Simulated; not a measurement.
# GeS: p-type power factor against doping

GeS, orthorhombic, space group Pnma (No. 62), with a = 10.481 Å, b = 3.646 Å and c = 4.299 Å, at 300 K. The bands were computed in the unnamed code with LDA on 4 × 12 × 10 k-points. The curves assume rigid bands and one relaxation time τ for all carriers. The run uses the measured cell.

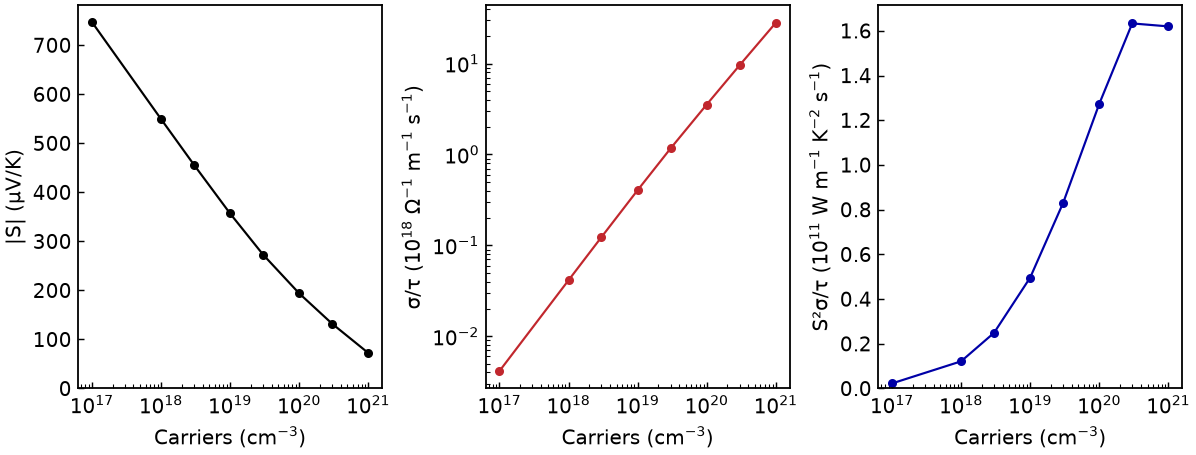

|S| falls with doping while the conductivity rises, so their combination S²σ has a best doping. Of the dopings shown, 3 × 10²⁰ cm⁻³ gives the largest S²σ/τ, 1.63 × 10¹¹ W m⁻¹ K⁻² s⁻¹, with |S| = 132 µV/K. To turn this into a power factor one needs τ, which these bands don't give: with τ = 10 fs it would be 16 µW cm⁻¹ K⁻². Whether the crystal can be doped that far is another question. The bands have no spin–orbit coupling, which in a crystal with Ge shifts and splits the band edges somewhat.

Wall times in the study that this comes from, which may hold more runs than are used here (unnamed code, LDA, GeS, 8 atoms, k-mesh 4×8×6, cutoff 420 eV), all on 4 threads of Arm Neoverse V2, shared host:

| run | dense mesh | runs | wall time |
| --- | --- | --- | --- |
| SCF | – | 1 | 7.4 s |
| SCF, dense-mesh levels and bands, from a saved state | 4×12×10 | 1 | 17 s |
| SCF and states at listed k-points, from a saved state | – | 3 | 8.7 to 24 s each |
